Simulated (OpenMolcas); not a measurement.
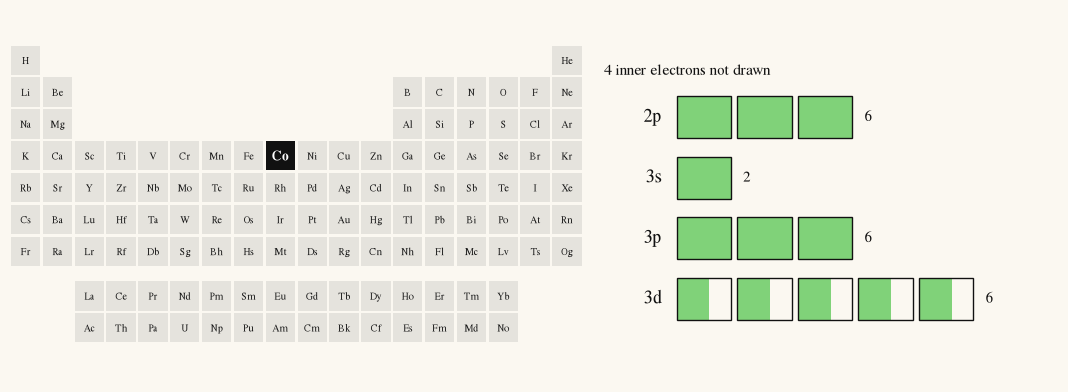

Left, the place of cobalt in the periodic table; right, the outer shells of the leading configuration of the lowest level: a box for each of the 2l + 1 orbitals, shaded by the share of the shell that is filled, with the electron count at the right.

## Multiconfigurational calculation for Co³⁺

System: Co³⁺, among 6 point charges of −1.1 e at 1.92 Å, octahedron (Oh), whose field is part of the energies.
Method: state-averaged SS-CASPT2, IPEA shift 0.25, imaginary shift 0.1 hartree, closed shells 3s 3p correlated, active space 6 electrons in the shell 3d, basis ANO-RCC-VDZP, DKH2 scalar Hamiltonian, spin-orbit coupling by RASSI with atomic mean-field integrals (OpenMolcas).

## Input file
```
&GATEWAY
Coord
1

Co 0.0 0.0 0.0
Basis=ANO-RCC-VDZP
Group=XYZ
NoMove
AngMom=0.0 0.0 0.0
AMFI
XField
3 Angstrom 0
1.920000 0.000000 0.000000 -1.100000
0.000000 1.920000 0.000000 -1.100000
0.000000 0.000000 1.920000 -1.100000
&SEWARD
&RASSCF
FileOrb=start.orb
Symmetry=1
Spin=5
nActEl=6 0 0
Inactive=3 6
Ras2=5 0
CIRoot=5 5 1
SDav=5
CIMx=300
Iter=120 100
PrWF=0.3
OrbListing=Nothing
MaxOrb=0
>>> COPY $Project.JobIph JOB001
&RASSCF
FileOrb=start.orb
Symmetry=1
Spin=3
nActEl=6 0 0
Inactive=3 6
Ras2=5 0
CIRoot=45 45 1
SDav=45
CIMx=300
Iter=120 100
PrWF=0.3
OrbListing=Nothing
MaxOrb=0
>>> COPY $Project.JobIph JOB002
&RASSCF
FileOrb=start.orb
Symmetry=1
Spin=1
nActEl=6 0 0
Inactive=3 6
Ras2=5 0
CIRoot=50 50 1
SDav=50
CIMx=300
Iter=120 100
PrWF=0.3
OrbListing=Nothing
MaxOrb=0
>>> COPY $Project.JobIph JOB003
&RASSI
NrOfJobIphs=3 5 45 50
1 2 3 4 5
1 2 3 4 5 6 7 8 9 10 11 12 13 14 15 16 17 18 19 20 21 22 23 24 25 26 27
28 29 30 31 32 33 34 35 36 37 38 39 40 41 42 43 44 45
1 2 3 4 5 6 7 8 9 10 11 12 13 14 15 16 17 18 19 20 21 22 23 24 25 26 27
28 29 30 31 32 33 34 35 36 37 38 39 40 41 42 43 44 45 46 47 48 49 50
IphNames
JOB001
JOB002
JOB003
EJob
SpinOrbit
DIPRint=1.0
SOCoupling=1000.0
Subsets=2
Property=9
'ANGMOM' 1 'ANGMOM' 2 'ANGMOM' 3 'MLTPL  1' 1 'MLTPL  1' 2 'MLTPL  1' 3
'AMFI' 1 'AMFI' 2 'AMFI' 3
SOProperty=3
'ANGMOM' 1 'ANGMOM' 2 'ANGMOM' 3
>>> COPY JOB001 $Project.JobIph
&CASPT2
Multistate=5 1 2 3 4 5
NoMult
Frozen=2 3
IPEA=0.25
Imaginary=0.1
MaxIter=60
WThr=0.0 0.3 0.05
PrWF=0.5
NoMix
>>> COPY JOB002 $Project.JobIph
&CASPT2
Multistate=45 1 2 3 4 5 6 7 8 9 10 11 12 13 14 15 16 17 18 19 20 21 22
23 24 25 26 27 28 29 30 31 32 33 34 35 36 37 38 39 40 41 42 43 44 45
NoMult
Frozen=2 3
IPEA=0.25
Imaginary=0.1
MaxIter=60
WThr=0.0 0.3 0.05
PrWF=0.5
NoMix
>>> COPY JOB003 $Project.JobIph
&CASPT2
Multistate=50 1 2 3 4 5 6 7 8 9 10 11 12 13 14 15 16 17 18 19 20 21 22
23 24 25 26 27 28 29 30 31 32 33 34 35 36 37 38 39 40 41 42 43 44 45 46
47 48 49 50
NoMult
Frozen=2 3
IPEA=0.25
Imaginary=0.1
MaxIter=60
WThr=0.0 0.3 0.05
PrWF=0.5
NoMix
```

The file start.orb holds starting orbitals from an earlier step. A driver script formed the levels outside the program, from RASSI's spin-orbit matrix and the CASPT2 energies (for multi-state variants, the effective Hamiltonian), averaged over the components of each term or state. The log and the time are those of the CASPT2 step.

Hardware: 1 thread of Arm Neoverse V1, 24 GiB of memory available, shared host.

Command:
```bash
OMP_NUM_THREADS=1 MOLCAS_MEM=1689 MOLCAS_PROJECT=a pymolcas a.inp > a.log  # once for each step of the input, in one work folder
```

## Log (extracts)
```
--- CASPT2 ---
Orbital specifications:
      -----------------------

      Symmetry species                           1   2
                                                ag  au
      Frozen orbitals                            2   3
      Inactive orbitals                          1   3
      Active orbitals                            5   0
      Secondary orbitals                         7  13
      Deleted orbitals                           0   0
      Number of basis functions                 15  19
Type of calculation                        SS-CASPT2
      Fock operator                              state-specific
      IPEA shift                                 0.25
      Real shift                                 0.00
      Imaginary shift                            0.10
      The input orbitals will be transformed to quasi-canonical
Reference energy:       -1395.3080857646
      E2 (Non-variational):      -0.3089432667
      Shift correction:          -0.0000810696
      E2 (Variational):          -0.3090243364
      Total energy:           -1395.6171101009
      Residual norm:              0.0000009823
      Reference weight:           0.95692
      Contributions to the CASPT2 correlation energy
      Active & Virtual Only:         -0.0935675775
      One Inactive Excited:          -0.1495321938
      Two Inactive Excited:          -0.0658434954
Reference energy:       -1395.3080857646
      E2 (Non-variational):      -0.3089431355
      Shift correction:          -0.0000810692
      E2 (Variational):          -0.3090242047
      Total energy:           -1395.6171099693
      Residual norm:              0.0000009822
      Reference weight:           0.95692
      Contributions to the CASPT2 correlation energy
      Active & Virtual Only:         -0.0935675158
      One Inactive Excited:          -0.1495321243
      Two Inactive Excited:          -0.0658434954
::    CASPT2 Root  1     Total energy:  -1395.61711010
::    CASPT2 Root  2     Total energy:  -1395.61710997
::    CASPT2 Root  3     Total energy:  -1395.61710869
::    CASPT2 Root  4     Total energy:  -1395.60376585
::    CASPT2 Root  5     Total energy:  -1395.60376483
--- CASPT2 ---
Orbital specifications:
      -----------------------

      Symmetry species                           1   2
                                                ag  au
      Frozen orbitals                            2   3
      Inactive orbitals                          1   3
      Active orbitals                            5   0
      Secondary orbitals                         7  13
      Deleted orbitals                           0   0
      Number of basis functions                 15  19
Type of calculation                        SS-CASPT2
      Fock operator                              state-specific
      IPEA shift                                 0.25
      Real shift                                 0.00
      Imaginary shift                            0.10
      The input orbitals will be transformed to quasi-canonical
Reference energy:       -1395.1947496518
      E2 (Non-variational):      -0.3137555227
      Shift correction:          -0.0000806307
      E2 (Variational):          -0.3138361534
      Total energy:           -1395.5085858051
      Residual norm:              0.0000002919
      Reference weight:           0.95644
      Contributions to the CASPT2 correlation energy
      Active & Virtual Only:         -0.0934971847
      One Inactive Excited:          -0.1581882443
      Two Inactive Excited:          -0.0620700938
Reference energy:       -1395.1947496518
      E2 (Non-variational):      -0.3138272866
      Shift correction:          -0.0000806779
      E2 (Variational):          -0.3139079646
      Total energy:           -1395.5086576164
      Residual norm:              0.0000002884
      Reference weight:           0.95642
      Contributions to the CASPT2 correlation energy
      Active & Virtual Only:         -0.0935137921
      One Inactive Excited:          -0.1582411565
      Two Inactive Excited:          -0.0620723381
::    CASPT2 Root  1     Total energy:  -1395.50858581
::    CASPT2 Root  2     Total energy:  -1395.50865762
::    CASPT2 Root  3     Total energy:  -1395.50827768
::    CASPT2 Root  4     Total energy:  -1395.50454339
::    CASPT2 Root  5     Total energy:  -1395.50462134
::    CASPT2 Root  6     Total energy:  -1395.50526330
::    CASPT2 Root  7     Total energy:  -1395.50245868
::    CASPT2 Root  8     Total energy:  -1395.50260189
::    CASPT2 Root  9     Total energy:  -1395.50213250
::    CASPT2 Root 10     Total energy:  -1395.49727698
::    CASPT2 Root 11     Total energy:  -1395.49699243
::    CASPT2 Root 12     Total energy:  -1395.50348259
::    CASPT2 Root 13     Total energy:  -1395.50347292
::    CASPT2 Root 14     Total energy:  -1395.50358269
::    CASPT2 Root 15     Total energy:  -1395.49271510
::    CASPT2 Root 16     Total energy:  -1395.49276409
::    CASPT2 Root 17     Total energy:  -1395.49280694
::    CASPT2 Root 18     Total energy:  -1395.48727916
::    CASPT2 Root 19     Total energy:  -1395.48798275
::    CASPT2 Root 20     Total energy:  -1395.48715333
::    CASPT2 Root 21     Total energy:  -1395.49023575
::    CASPT2 Root 22     Total energy:  -1395.48160077
::    CASPT2 Root 23     Total energy:  -1395.48159382
::    CASPT2 Root 24     Total energy:  -1395.48163053
::    CASPT2 Root 25     Total energy:  -1395.47359662
::    CASPT2 Root 26     Total energy:  -1395.47387484
::    CASPT2 Root 27     Total energy:  -1395.46728073
::    CASPT2 Root 28     Total energy:  -1395.46730589
::    CASPT2 Root 29     Total energy:  -1395.46745095
::    CASPT2 Root 30     Total energy:  -1395.46836997
--- CASPT2 ---
Orbital specifications:
      -----------------------

      Symmetry species                           1   2
                                                ag  au
      Frozen orbitals                            2   3
      Inactive orbitals                          1   3
      Active orbitals                            5   0
      Secondary orbitals                         7  13
      Deleted orbitals                           0   0
      Number of basis functions                 15  19
Type of calculation                        SS-CASPT2
      Fock operator                              state-specific
      IPEA shift                                 0.25
      Real shift                                 0.00
      Imaginary shift                            0.10
      The input orbitals will be transformed to quasi-canonical
Reference energy:       -1395.1441953809
      E2 (Non-variational):      -0.3094557753
      Shift correction:          -0.0000725680
      E2 (Variational):          -0.3095283433
      Total energy:           -1395.4537237243
      Residual norm:              0.0000000812
      Reference weight:           0.95853
      Contributions to the CASPT2 correlation energy
      Active & Virtual Only:         -0.0917990485
      One Inactive Excited:          -0.1553391903
      Two Inactive Excited:          -0.0623175366
Reference energy:       -1395.1388567671
      E2 (Non-variational):      -0.3146245682
      Shift correction:          -0.0000800938
      E2 (Variational):          -0.3147046620
      Total energy:           -1395.4535614291
      Residual norm:              0.0000001796
      Reference weight:           0.95649
      Contributions to the CASPT2 correlation energy
      Active & Virtual Only:         -0.0931568910
      One Inactive Excited:          -0.1610064651
      Two Inactive Excited:          -0.0604612121
::    CASPT2 Root  1     Total energy:  -1395.45372372
::    CASPT2 Root  2     Total energy:  -1395.45356143
::    CASPT2 Root  3     Total energy:  -1395.45355208
::    CASPT2 Root  4     Total energy:  -1395.45289843
::    CASPT2 Root  5     Total energy:  -1395.44819275
::    CASPT2 Root  6     Total energy:  -1395.44820139
::    CASPT2 Root  7     Total energy:  -1395.44824330
::    CASPT2 Root  8     Total energy:  -1395.44289243
::    CASPT2 Root  9     Total energy:  -1395.44283948
::    CASPT2 Root 10     Total energy:  -1395.44042102
::    CASPT2 Root 11     Total energy:  -1395.43932684
::    CASPT2 Root 12     Total energy:  -1395.43936586
::    CASPT2 Root 13     Total energy:  -1395.43863524
::    CASPT2 Root 14     Total energy:  -1395.44491949
::    CASPT2 Root 15     Total energy:  -1395.44126501
::    CASPT2 Root 16     Total energy:  -1395.44210493
::    CASPT2 Root 17     Total energy:  -1395.44108651
::    CASPT2 Root 18     Total energy:  -1395.43518629
::    CASPT2 Root 19     Total energy:  -1395.43544074
::    CASPT2 Root 20     Total energy:  -1395.42930865
::    CASPT2 Root 21     Total energy:  -1395.42926824
::    CASPT2 Root 22     Total energy:  -1395.42929433
::    CASPT2 Root 23     Total energy:  -1395.41736205
::    CASPT2 Root 24     Total energy:  -1395.41957602
::    CASPT2 Root 25     Total energy:  -1395.41949138
::    CASPT2 Root 26     Total energy:  -1395.41954941
::    CASPT2 Root 27     Total energy:  -1395.40656360
::    CASPT2 Root 28     Total energy:  -1395.40656558
::    CASPT2 Root 29     Total energy:  -1395.37633623
::    CASPT2 Root 30     Total energy:  -1395.37263276
```

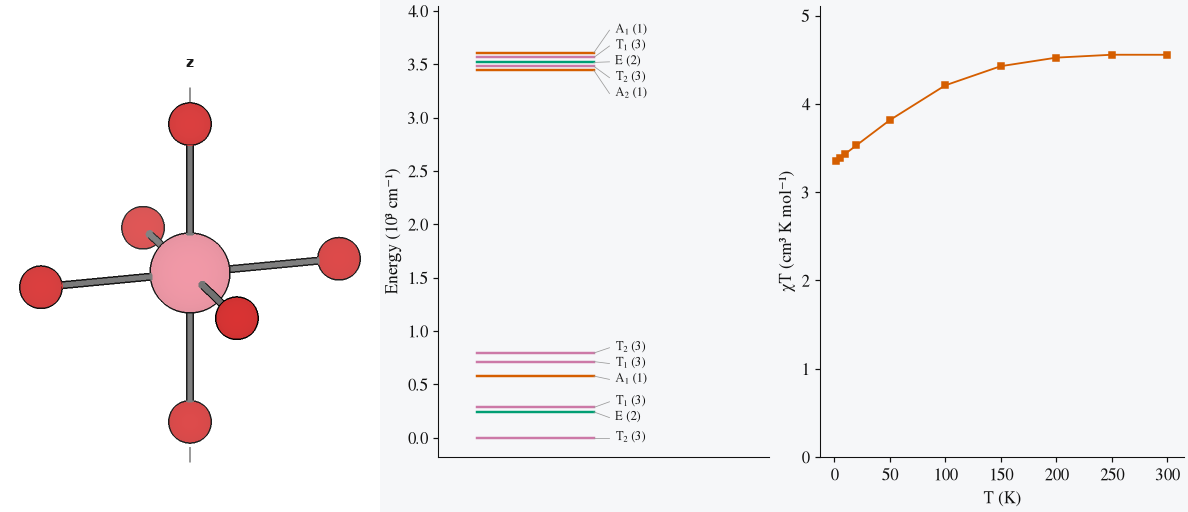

Co³⁺ (3d⁶) among 6 point charges of −1.1 e at 1.92 Å, arranged as: octahedron (Oh), with its levels and susceptibility. Labels give the representation in O, Td, D4 or D3 as the site allows (double group for half-integer spin) where it could be assigned and, in brackets, the degeneracy; spin-free states, where drawn, share the zero of the spin-orbit levels. Powder susceptibility by Van Vleck's formula. The ground level is T₂, 3-fold degenerate, 100 % from states of spin multiplicity 5. The next level lies at 242 cm⁻¹ (E). χT is 3.36 cm³ K mol⁻¹ at 2 K and 4.56 at 300 K, an effective moment of 6.04 μB.

## Summary

- outcome: converged; degenerate states are split by up to 364 cm⁻¹
- energy of the lowest spin-free term: −1395.61711 hartree
- energy of the lowest spin-orbit level: −1395.61959 hartree
- CASPT2 correlation energy: −0.3090 hartree
- largest spread among components of a term: 364.4 cm⁻¹
- lowest reference weight: 0.947
- wall time: 6.5 s

## Notes

The components of ³T1, which symmetry makes degenerate, are split by 364 cm⁻¹ in CASPT2, and those of 17 more by over 50 cm⁻¹. This is an artefact; the levels of such states rest on averages and are uncertain by about as much. Caveats: point charges lack covalency, field too small at true ligand charges; small active space favours high spin, ground spin may be wrong.
